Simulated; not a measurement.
# TaSe₂: zone-centre modes as displacements

TaSe₂ in the hexagonal space group P6₃/mmc; a = 3.417 Å and c = 12.651 Å. Drawn is one of the zone-centre modes. The arrows give direction and relative size of each atom's displacement. Modes computed with PBEsol by linear response (a plane-wave cutoff of 420 eV and 12 × 12 × 4 k-points), at the computed lattice constants.

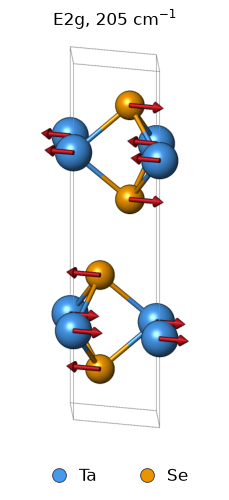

The E2g mode at 205 cm⁻¹ is twofold, so the motion can also point elsewhere; in it Se has 54 % of the kinetic energy.

Away from the zone centre this structure has imaginary frequencies with PBEsol, so it isn't stable at this level.

Its layers are held together partly by dispersion forces, which PBEsol leaves out, so spacings and soft modes between them are uncertain. Below a transition temperature real TaSe₂ is distorted by a charge-density wave; this is the undistorted cell.

Cost of the run (DFPT phonons, PBEsol, TaSe2, 6 atoms, k-mesh 12×12×4, cutoff 420 eV): 6.2 s of wall time on 1 × NVIDIA GB200 (shared by up to 2 runs) with 16 threads of Arm Neoverse V2, shared host.
